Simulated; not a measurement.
# Which transitions make the dielectric constant of selenium?

Selenium (Se) in the trigonal space group P3₁21, with a = 4.366 Å and c = 4.954 Å. The run used r²SCAN, for independent particles, on a mesh of 9 × 9 × 7 k-points with the bands interpolated in between, with Gaussian lines of 0.17 eV full width. The field points along the optic axis.

By the Kramers–Kronig relation, ε₂ at all energies fixes ε₁ at zero, which with the ions held still is ε∞.

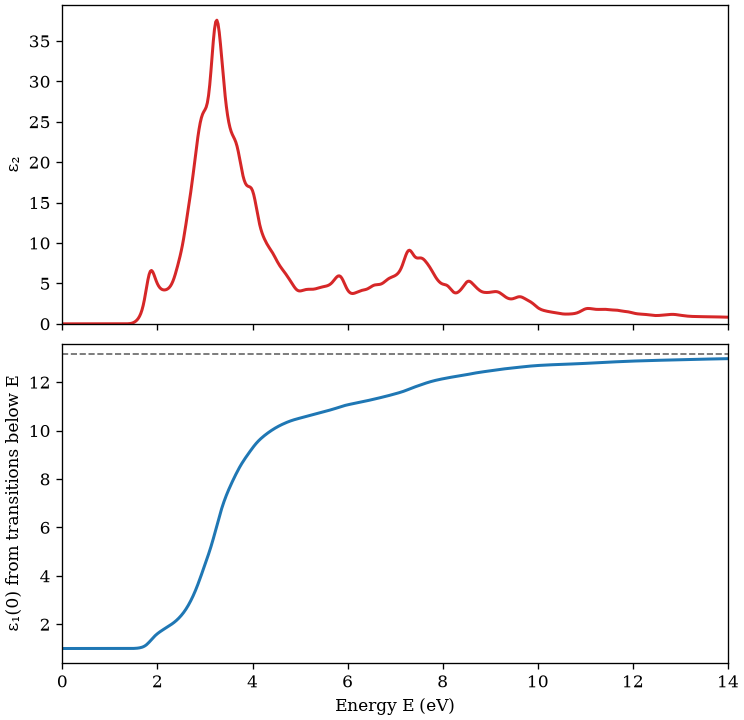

The lower curve adds up the transitions by ε₁(0) = 1 + (2/π) ∫ ε₂(E)/E dE, from zero to the energy on the axis. The dashed line marks where the run's own curve of ε₁ starts, 13.17. Half of what exceeds 1 is reached at 3.4 eV; transitions above 8 eV add 1.03. The integral ends at 12.97, so a small part comes from transitions beyond the plot. Weighted with E instead of 1/E, the same integral counts electrons: up to 14 eV it comes to 5.1 electrons an atom.

Without local fields ε∞ as a rule comes out larger than with them. The attraction between electron and hole is left out; it would move strength to lower energies. Since r²SCAN tends to underestimate gaps, a measured ε∞ is probably lower.

Values given without a source come from calculations.

Run time: 61 s on 4 threads of Arm Neoverse V2, shared host (SCF, optical response and bands, r2SCAN, Se, 3 atoms, k-mesh 6×6×5, cutoff 500 eV, dense mesh 9×9×7).
